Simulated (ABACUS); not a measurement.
Pd: band-structure run

Pd (Fm-3m, 1 atom in the cell), computed with Kohn-Sham DFT of a periodic cell, RPBE, SSSP 1.3 efficiency PBE, no spin polarisation (ABACUS 3.10.1).

The structure derives from an entry of the Crystallography Open Database. It belongs to a series of runs on one base structure; here: bands on the converged density.

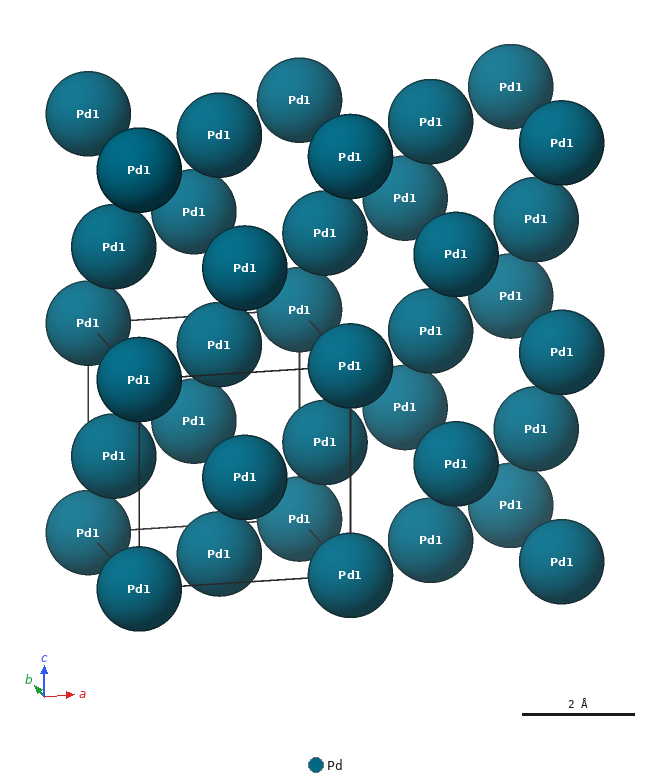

**Figure 1.** The input geometry (spheres-only view of the cell 4 times as large as that of the calculation, set on its symmetry axes, repeated 2 × 1 × 2, seen slightly off an axis; atoms are numbered from 1 in the order of the input).

### Input
```
INPUT_PARAMETERS
suffix              Pd
calculation         nscf
basis_type          pw
pseudo_dir          ./
symmetry            -1
dft_functional      GGA_X_RPBE+GGA_C_PBE
ecutwfc             55.0
pseudo_rcut         10
nspin               1
nbands              19
ks_solver           dav
smearing_method     fd
smearing_sigma      0.00367493
scf_thr             1e-08
scf_nmax            100
mixing_type         broyden
mixing_beta         0.7
ecutrho             440.0
init_chg            file
pw_diag_thr         1e-07
out_band            1
kpar                4
```

### File STRU
```
ATOMIC_SPECIES
Pd 106.4200 Pd_ONCV_PBE-1.0.oncvpsp.upf

LATTICE_CONSTANT
1.8897261246

LATTICE_VECTORS
0.0000000000 1.9465000000 1.9465000000
1.9465000000 0.0000000000 1.9465000000
1.9465000000 1.9465000000 0.0000000000

ATOMIC_POSITIONS
Direct

Pd
0.0
1
0.0000000000 0.0000000000 0.0000000000 1 1 1
```

### File KPT
```
K_POINTS
12
Line
0.00000000 0.00000000 0.00000000 10 // G
0.50000000 0.00000000 0.50000000 10 // X
0.50000000 0.25000000 0.75000000 10 // W
0.37500000 0.37500000 0.75000000 10 // K
0.00000000 0.00000000 0.00000000 10 // G
0.50000000 0.50000000 0.50000000 10 // L
0.62500000 0.25000000 0.62500000 10 // U
0.50000000 0.25000000 0.75000000 10 // W
0.50000000 0.50000000 0.50000000 10 // L
0.37500000 0.37500000 0.75000000 1 // K
0.62500000 0.25000000 0.62500000 10 // U
0.50000000 0.00000000 0.50000000 1 // X
```

Hardware: 4 threads of Intel Xeon (Sapphire Rapids), 16 GiB of memory available, shared host.

Launch command:
```bash
OMP_NUM_THREADS=1 mpirun -np 4 abacus > log
```

### The program's output
```
ABACUS v3.10.1

               Atomic-orbital Based Ab-initio Computation at UStc

 ------------------------------------------------------------------------------------

 READING GENERAL INFORMATION
                           global_out_dir = OUT.Pd/
                           global_in_card = INPUT
                               pseudo_dir = ./
                              orbital_dir =
                                    DSIZE = 4
                                    GSIZE = 1

 READING UNITCELL INFORMATION
                                    ntype = 1
                  lattice constant (Bohr) = 1.88973
              lattice constant (Angstrom) = 1

 READING ATOM TYPE 1
                               atom label = Pd
                      L=0, number of zeta = 1
                      L=1, number of zeta = 1
                      L=2, number of zeta = 1
             number of atom for this type = 1

                        TOTAL ATOM NUMBER = 1
DIRECT COORDINATES
    atom                   x                   y                   z     mag                  vx                  vy                  vz
taud_Pd1            0.0000000000        0.0000000000        0.0000000000  0.0000        0.0000000000        0.0000000000        0.0000000000

                          Volume (Bohr^3) = 99.5382
                             Volume (A^3) = 14.75

 Lattice vectors: (Cartesian coordinate: in unit of a_0)
                   +0             +1.9465             +1.9465
              +1.9465                  +0             +1.9465
              +1.9465             +1.9465                  +0
 Reciprocal vectors: (Cartesian coordinate: in unit of 2 pi/a_0)
            -0.256871           +0.256871           +0.256871
            +0.256871           -0.256871           +0.256871
            +0.256871           +0.256871           -0.256871
 The esolver type has been set to : ksdft_pw

                PAO radial cut off (Bohr) = 10

 Read in pseudopotential file is Pd_ONCV_PBE-1.0.oncvpsp.upf
                     pseudopotential type = NC
          exchange-correlation functional = PBE
                 nonlocal core correction = 0
                        valence electrons = 18
                                     lmax = 2
                           number of zeta = 4
                     number of projectors = 6
                           L of projector = 0
                           L of projector = 0
                           L of projector = 1
                           L of projector = 1
                           L of projector = 2
                           L of projector = 2
 XC functional updated to : GGA_X_RPBE+GGA_C_PBE
          exchange-correlation functional = GGA_X_RPBE+GGA_C_PBE
     initial pseudo atomic orbital number = 10

 SETUP THE ELECTRONS NUMBER
            electron number of element Pd = 18
      total electron number of element Pd = 18
            AUTOSET number of electrons:  = 18
                           occupied bands = 9
                                   NBANDS = 19
                                   NLOCAL = 9

%%%%%%%%%%%%%%%%%%%%%%%%%%%%%%%%%%%%%%%%%%%%%%%%%%%%%%%%%%%%%%%%%%%%%%%%%%%%%%%%%%%%%%%%%%%%%%%%%%%%%%%%%%
 Warning: the number of valence electrons in pseudopotential > 10 for Pd: [Kr] 4d10
 Pseudopotentials with additional electrons can yield (more) accurate outcomes, but may be less efficient.
 If you're confident that your chosen pseudopotential is appropriate, you can safely ignore this warning.
%%%%%%%%%%%%%%%%%%%%%%%%%%%%%%%%%%%%%%%%%%%%%%%%%%%%%%%%%%%%%%%%%%%%%%%%%%%%%%%%%%%%%%%%%%%%%%%%%%%%%%%%%%

 SETUP THE PLANE WAVE BASIS
 energy cutoff for charge/potential (unit:Ry) = 220
            fft grid for charge/potential = [ 25, 25, 25 ]
                        fft grid division = [ 1, 1, 1 ]
        big fft grid for charge/potential = [ 36, 36, 36 ]
                                     nbxx = 46656
                                     nrxx = 15625

 SETUP PLANE WAVES FOR CHARGE/POTENTIAL
                    number of plane waves = 5577
                         number of sticks = 421

 PARALLEL PW FOR CHARGE/POTENTIAL
     PROC   COLUMNS(POT)             PW
        1            421           5577
 --------------- sum -------------------
        1            421           5577
                            number of |g| = 103
                                  max |g| = 19.7949
                                  min |g| = 0

 energy cutoff for dense charge/potential (unit:Ry) = 440
      fft grid for dense charge/potential = [ 36, 36, 36 ]
                                     nrxx = 46656

 SETUP PLANE WAVES FOR dense CHARGE/POTENTIAL
                    number of plane waves = 15593
                         number of sticks = 823

 PARALLEL PW FOR dense CHARGE/POTENTIAL
     PROC   COLUMNS(POT)             PW
        1            823          15593
 --------------- sum -------------------
        1            823          15593
                            number of |g| = 204
                                  max |g| = 39.7877
                                  min |g| = 0

----------- Double Check Mixing Parameters Begin ------------
mixing_type: broyden
mixing_beta: 0.7
mixing_gg0: 1
mixing_gg0_min: 0.1
mixing_ndim: 8
----------- Double Check Mixing Parameters End ------------

 SETUP K-POINTS
                                    nspin = 1
                                   nkstot = 102
K-POINTS DIRECT COORDINATES
 KPOINTS    DIRECT_X    DIRECT_Y    DIRECT_Z  WEIGHT
       1  0.00000000  0.00000000  0.00000000  1.0000
       2  0.05000000  0.00000000  0.05000000  1.0000
       3  0.10000000  0.00000000  0.10000000  1.0000
       4  0.15000000  0.00000000  0.15000000  1.0000
       5  0.20000000  0.00000000  0.20000000  1.0000
       6  0.25000000  0.00000000  0.25000000  1.0000
       7  0.30000000  0.00000000  0.30000000  1.0000
       8  0.35000000  0.00000000  0.35000000  1.0000
       9  0.40000000  0.00000000  0.40000000  1.0000
      10  0.45000000  0.00000000  0.45000000  1.0000
      11  0.50000000  0.00000000  0.50000000  1.0000
      12  0.50000000  0.02500000  0.52500000  1.0000
      13  0.50000000  0.05000000  0.55000000  1.0000
      14  0.50000000  0.07500000  0.57500000  1.0000
      15  0.50000000  0.10000000  0.60000000  1.0000
      16  0.50000000  0.12500000  0.62500000  1.0000
      17  0.50000000  0.15000000  0.65000000  1.0000
      18  0.50000000  0.17500000  0.67500000  1.0000
      19  0.50000000  0.20000000  0.70000000  1.0000
      20  0.50000000  0.22500000  0.72500000  1.0000
      21  0.50000000  0.25000000  0.75000000  1.0000
      22  0.48750000  0.26250000  0.75000000  1.0000
      23  0.47500000  0.27500000  0.75000000  1.0000
      24  0.46250000  0.28750000  0.75000000  1.0000
      25  0.45000000  0.30000000  0.75000000  1.0000
      26  0.43750000  0.31250000  0.75000000  1.0000
      27  0.42500000  0.32500000  0.75000000  1.0000
      28  0.41250000  0.33750000  0.75000000  1.0000
      29  0.40000000  0.35000000  0.75000000  1.0000
      30  0.38750000  0.36250000  0.75000000  1.0000
[... 72 further k points ...]

           k-point number in this process = 26
       minimum distributed K point number = 25

[... K-POINTS CARTESIAN COORDINATES: 26 rows ...]

[... K-POINTS DIRECT COORDINATES: 26 rows ...]

 SETUP PLANE WAVES FOR WAVE FUNCTIONS
     energy cutoff for wavefunc (unit:Ry) = 55
              fft grid for wave functions = [ 25, 25, 25 ]
                    number of plane waves = 965
                         number of sticks = 127

 PARALLEL PW FOR WAVE FUNCTIONS
     PROC   COLUMNS(POT)             PW
        1            127            965
 --------------- sum -------------------
        1            127            965

 SETUP NONLOCAL PSEUDOPOTENTIALS IN PLANE WAVE BASIS
 Pd non-local projectors:
 projector 1 L=0
 projector 2 L=0
 projector 3 L=1
 projector 4 L=1
 projector 5 L=2
 projector 6 L=2
      TOTAL NUMBER OF NONLOCAL PROJECTORS = 18

 Init Non-Local PseudoPotential table :
 Init Non-Local-Pseudopotential done.

                                     npwx = 701

 Make real space PAO into reciprocal space.
       max mesh points in Pseudopotential = 1001
     dq(describe PAO in reciprocal space) = 0.01
                                    max q = 894

 number of pseudo atomic orbitals for Pd is 4
WARNING: norm of atomic wavefunction # 3 of atomic type Pd is 0.999912, renormalized

 -------------------------------------------
 NONSELF-CONSISTENT
 -------------------------------------------
                                 init_chg = file
 try to read charge from file
 Read in the charge density: OUT.Pd//Pd-CHARGE-DENSITY.restart

 PW ALGORITHM --------------- ION=   1  ELEC=   1--------------------------------
 k(1/102) Iter steps (avg)=10 threshold=1e-07
 k(2/102) Iter steps (avg)=10 threshold=1e-07
 k(3/102) Iter steps (avg)=9 threshold=1e-07
 k(4/102) Iter steps (avg)=9 threshold=1e-07
 k(5/102) Iter steps (avg)=11 threshold=1e-07
 k(6/102) Iter steps (avg)=10 threshold=1e-07
 k(7/102) Iter steps (avg)=11 threshold=1e-07
 k(8/102) Iter steps (avg)=11 threshold=1e-07
 k(9/102) Iter steps (avg)=13 threshold=1e-07
 k(10/102) Iter steps (avg)=12 threshold=1e-07
 k(11/102) Iter steps (avg)=17 threshold=1e-07
 k(12/102) Iter steps (avg)=14 threshold=1e-07
 k(13/102) Iter steps (avg)=15 threshold=1e-07
 k(14/102) Iter steps (avg)=22 threshold=1e-07
 k(15/102) Iter steps (avg)=24 threshold=1e-07
 k(16/102) Iter steps (avg)=22 threshold=1e-07
 k(17/102) Iter steps (avg)=25 threshold=1e-07
 k(18/102) Iter steps (avg)=22 threshold=1e-07
 k(19/102) Iter steps (avg)=21 threshold=1e-07
 k(20/102) Iter steps (avg)=20 threshold=1e-07
 k(21/102) Iter steps (avg)=20 threshold=1e-07
 k(22/102) Iter steps (avg)=19 threshold=1e-07
 k(23/102) Iter steps (avg)=20 threshold=1e-07
 k(24/102) Iter steps (avg)=19 threshold=1e-07
 k(25/102) Iter steps (avg)=17 threshold=1e-07
 k(26/102) Iter steps (avg)=20 threshold=1e-07
[... levels at 26 k points of this process ...]

 Density error is 0.00000000000
                          Error Threshold = 1.00000000000e-07
----------------------------------------------------------
     Energy           Rydberg                 eV
----------------------------------------------------------
 E_KohnSham     -253.2152247976      -3445.1698775987
 E_KS(sigma->0) -253.2144149763      -3445.1588594142
 E_Harris       -253.2152247976      -3445.1698775987
 E_band         -9.5067733125        -129.3462866438
 E_one_elec     -75.7049881273       -1030.0192055542
 E_Hartree      49.3254670194        671.1074079744
 E_xc           -24.9100496182       -338.9186122705
 E_Ewald        -201.9240344288      -2747.3174313795
 E_entropy(-TS) -0.0016196427        -0.0220363688
 E_descf        0.0000000000         0.0000000000
 E_exx          0.0000000000         0.0000000000
 E_Fermi        1.5004482685         20.4146460061
----------------------------------------------------------

 charge density convergence is achieved
 final etot is -3445.1698776 eV
 EFERMI = 20.414646006 eV

 STATE ENERGY(eV) AND OCCUPATIONS    NSPIN == 1
 1/26 kpoint (Cartesian) = 0.0000 0.0000 0.0000 (701 pws)
       1       -63.9761      0.0196078
       2       -29.5000      0.0196078
       3       -29.5000      0.0196078
       4       -29.5000      0.0196078
       5        13.1150      0.0196078
       6        17.3676      0.0196078
       7        17.3676      0.0196078
       8        17.3676      0.0196078
       9        18.9689      0.0196078
      10        18.9689      0.0196078
      11        37.6803        0.00000
      12        42.4526        0.00000
      13        42.4526        0.00000
      14        42.4526        0.00000
      15        47.4620        0.00000
      16        50.5276        0.00000
      17        50.5276        0.00000
      18        50.5276        0.00000
      19        56.1480        0.00000

 2/26 kpoint (Cartesian) = 0.0000 0.025687 0.0000 (689 pws)
       1       -63.9744      0.0196078
       2       -29.5099      0.0196078
       3       -29.5038      0.0196078
       4       -29.5038      0.0196078
       5        13.2369      0.0196078
       6        17.3009      0.0196078
       7        17.4225      0.0196078
       8        17.4225      0.0196078
       9        18.9002      0.0196078
      10        18.9953      0.0196078
      11        37.8069        0.00000
      12        41.9480        0.00000
      13        42.3654        0.00000
      14        42.3654        0.00000
      15        48.3119        0.00000
      16        50.0262        0.00000
      17        50.0262        0.00000
      18        50.6524        0.00000
      19        54.7000        0.00000

 3/26 kpoint (Cartesian) = 0.0000 0.051374 0.0000 (685 pws)
       1       -63.9693      0.0196078
       2       -29.5384      0.0196078
       3       -29.5147      0.0196078
       4       -29.5147      0.0196078
       5        13.5919      0.0196078
       6        17.1117      0.0196078
       7        17.5857      0.0196078
       8        17.5857      0.0196078
       9        18.7107      0.0196078
      10        19.0724      0.0196078
      11        38.1661        0.00000
      12        41.0025        0.00000
      13        42.0052        0.00000
      14        42.0052        0.00000
      15        49.2046        0.00000
      16        49.2046        0.00000
      17        50.1859        0.00000
      18        51.0336        0.00000
      19        52.1264        0.00000

 4/26 kpoint (Cartesian) = 0.0000 0.077061 0.0000 (681 pws)
       1       -63.9613      0.0196078
       2       -29.5825      0.0196078
       3       -29.5316      0.0196078
       4       -29.5316      0.0196078
       5        14.1411      0.0196078
       6        16.8286      0.0196078
       7        17.8518      0.0196078
       8        17.8518      0.0196078
       9        18.4579      0.0196078
      10        19.1941      0.0196078
      11        38.7020        0.00000
      12        40.1215        0.00000
      13        41.1869        0.00000
      14        41.1869        0.00000
      15        48.8712        0.00000
      16        48.8712        0.00000
      17        49.0340        0.00000
      18        51.6907        0.00000
      19        52.8882        0.00000

 5/26 kpoint (Cartesian) = 0.0000 0.10275 0.0000 (681 pws)
       1       -63.9513      0.0196078
       2       -29.6374      0.0196078
       3       -29.5530      0.0196078
       4       -29.5530      0.0196078
       5        14.7828      0.0196078
       6        16.4903      0.0196078
       7        18.2109      0.0196078
       8        18.2109      0.0196078
       9        18.2702      0.0196078
      10        19.3504      0.0196078
      11        39.3360        0.00000
      12        39.3735        0.00000
      13        39.9223        0.00000
      14        39.9223        0.00000
      15        46.3129        0.00000
      16        49.2639        0.00000
      17        49.2639        0.00000
      18        52.6498        0.00000
      19        55.5022        0.00000

 6/26 kpoint (Cartesian) = 0.0000 0.12844 0.0000 (681 pws)
       1       -63.9402      0.0196078
       2       -29.6974      0.0196078
       3       -29.5766      0.0196078
       4       -29.5766      0.0196078
       5        15.2863      0.0196078
       6        16.1361      0.0196078
       7        18.4082      0.0196078
       8        18.6457      0.0196078
       9        18.6457      0.0196078
      10        19.5278      0.0196078
      11        38.4346        0.00000
      12        38.4346        0.00000
      13        38.5692        0.00000
      14        39.9857        0.00000
      15        43.9581        0.00000
      16        50.2702        0.00000
      17        50.2702        0.00000
      18        53.9330        0.00000
      19        55.9105        0.00000

[... levels at 20 further k points ...]

 --------------------------------------------
 !FINAL_ETOT_IS -3445.169877598656 eV
 --------------------------------------------

 Output bands in file: OUT.Pd/BANDS_1.dat
```

### Standard output
```
ABACUS v3.10.1

               Atomic-orbital Based Ab-initio Computation at UStc

 dft_functional readin is: GGA_X_RPBE+GGA_C_PBE
 dft_functional in pseudopot file is: PBE
 Please make sure this is what you need

%%%%%%%%%%%%%%%%%%%%%%%%%%%%%%%%%%%%%%%%%%%%%%%%%%%%%%%%%%%%%%%%%%%%%%%%%%%%%%%%%%%%%%%%%%%%%%%%%%%%%%%%%
 Warning: the number of valence electrons in pseudopotential > 10 for Pd: [Kr] 4d10
 Pseudopotentials with additional electrons can yield (more) accurate outcomes, but may be less efficient.
 If you're confident that your chosen pseudopotential is appropriate, you can safely ignore this warning.
%%%%%%%%%%%%%%%%%%%%%%%%%%%%%%%%%%%%%%%%%%%%%%%%%%%%%%%%%%%%%%%%%%%%%%%%%%%%%%%%%%%%%%%%%%%%%%%%%%%%%%%%%

 UNIFORM GRID DIM        : 25 * 25 * 25
 UNIFORM GRID DIM(BIG)   : 36 * 36 * 36
 UNIFORM GRID DIM(DENSE) : 36 * 36 * 36
func,idGGA_X_RPBE 117
func,idGGA_C_PBE 130
 ---------------------------------------------------------
 ---------------------------------------------------------
 SPIN    KPOINTS         PROCESSORS  THREADS
 1       102             4           4
 ---------------------------------------------------------
 Use plane wave basis
 ---------------------------------------------------------
 ELEMENT NATOM       XC
 Pd      1
 ---------------------------------------------------------
 Initial plane wave basis and FFT box
 ---------------------------------------------------------
 -------------------------------------------
 NONSELF-CONSISTENT :
 -------------------------------------------
 START CHARGE      : file
 ITER       ETOT/eV          EDIFF/eV         DRHO     TIME/s
 DA1     -3.44516988e+03   0.00000000e+00   0.0000e+00   1.05
```

### Summary

| quantity | value |
| --- | --- |
| outcome | converged |
| space group (tolerance 0.01 Å) | Fm-3m (225) |
| electrons treated | 18 |
| Fermi energy of the self-consistent step | 20.199 eV |
| wall time | 1.4 s (CPU time 5.3 s) |
| peak memory | 0.36 GiB |
